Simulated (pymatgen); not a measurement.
# Powder pattern of Li₂MgGeO₄

Li₂MgGeO₄ is orthorhombic, space group Pmn2₁ (No. 31). What is shown is a simulation from the crystal structure: Cu Kα radiation (1.5418 Å), from 2° to 40°, kinematic theory, the atoms at rest. Lines under 0.5 % of the strongest are left out.

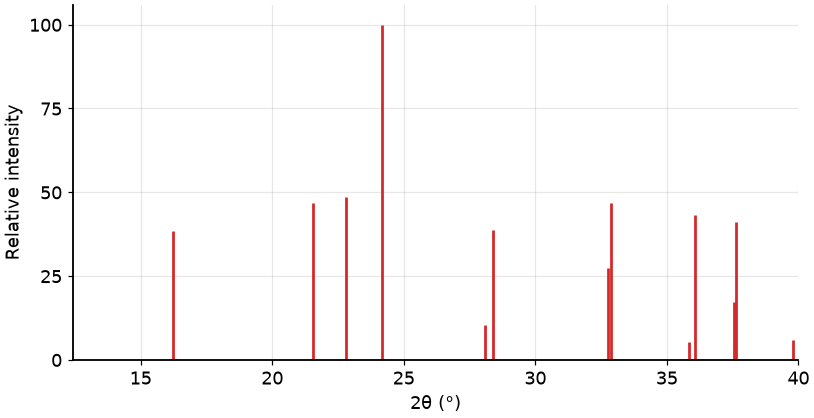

## Read from the plot

1. Where would the line at 32.87° stand with Co Kα radiation (1.79026 Å)?
2. Which spacing of lattice planes gives the strongest line?

## Answers

1. The spacing stays at 2.724 Å, so sin θ = 1.79026 / (2 × 2.724) = 0.3286 and 2θ = 38.4°.
2. d = λ / (2 sin θ) = 1.5418 / (2 × sin 12.090°) = 3.681 Å; the planes are (011).

Measured cost: 2.4 s on 1 thread of Arm Neoverse N1, shared host (pymatgen, X-ray powder pattern, Li2MgGeO4).
